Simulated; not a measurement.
# Atoms in TiZn₃

TiZn₃ in the hexagonal space group P6₃/mmc, a = 5.569 Å and c = 4.293 Å. This is the relaxed structure, by r²SCAN.

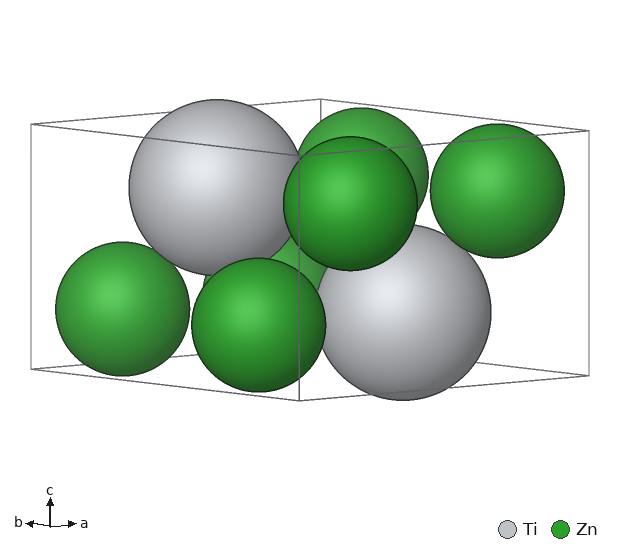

Balls are drawn so that nearest neighbours touch.

Around each Ti lie twelve Zn, at the corners of an anticuboctahedron, 2.70–2.78 Å away. Around each Zn lie four Ti, 2.70–2.78 Å away.

The conventional cell holds 2 formula units in 115.3 Å³, which makes a density of 7.03 g/cm³. Whether TiZn₃ takes this structure at room conditions isn't tested here.

Measured cost: 51 s on 4 threads of Arm Neoverse V1, shared host (cell relaxation, r2SCAN, TiZn3, 8 atoms, k-mesh 8×8×9, cutoff 500 eV).
